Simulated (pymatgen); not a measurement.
# X-ray and neutron powder patterns of CoCl₂O₈

CoCl₂O₈, triclinic, space group P1̄ (No. 2), with a = 4.806 Å, b = 4.809 Å, c = 7.666 Å, α = 71.8°, β = 71.7° and γ = 60.0° (computed by DFT). The two patterns below are simulations from the same structure, for X-rays of 0.3542 Å and neutrons of 1.494 Å (without magnetic scattering). The axis d doesn’t depend on the wavelength, so lines of the same planes stand at the same place.

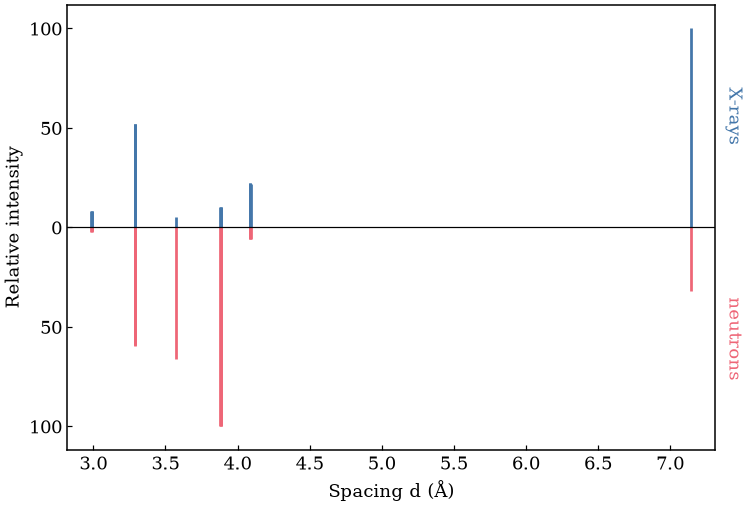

In the range that both cover, (001) (d = 7.147 Å) is the strongest line with X-rays and (101) (d = 3.882 Å) with neutrons. (101) goes from 10 % with X-rays to 100 % with neutrons. (001) goes from 100 % with X-rays to 32 % with neutrons. X-rays scatter from electrons, so Co with 27 of them outweighs O with 8, and the atoms' scattering falls off towards small d. Neutrons scatter from nuclei, without such a fall-off, and with scattering lengths that have nothing to do with the number of electrons: 2.5 fm for Co, 9.6 fm for Cl and 5.8 fm for O. The X-ray pattern was computed with B factors of 1.2 to 1.6 Å², the neutron pattern with the atoms at rest. Both patterns are scaled to their strongest line in the range shown; lines under about 0.5 % are missing. Whether CoCl₂O₈ takes this structure at room conditions isn't tested here.

Measured cost of the runs behind these results (pymatgen, CoCl2O8), all on 1 thread of Arm Neoverse V1, shared host:

| run | wall time |
| --- | --- |
| X-ray powder pattern | 1.5 s |
| neutron powder pattern | 1.5 s |
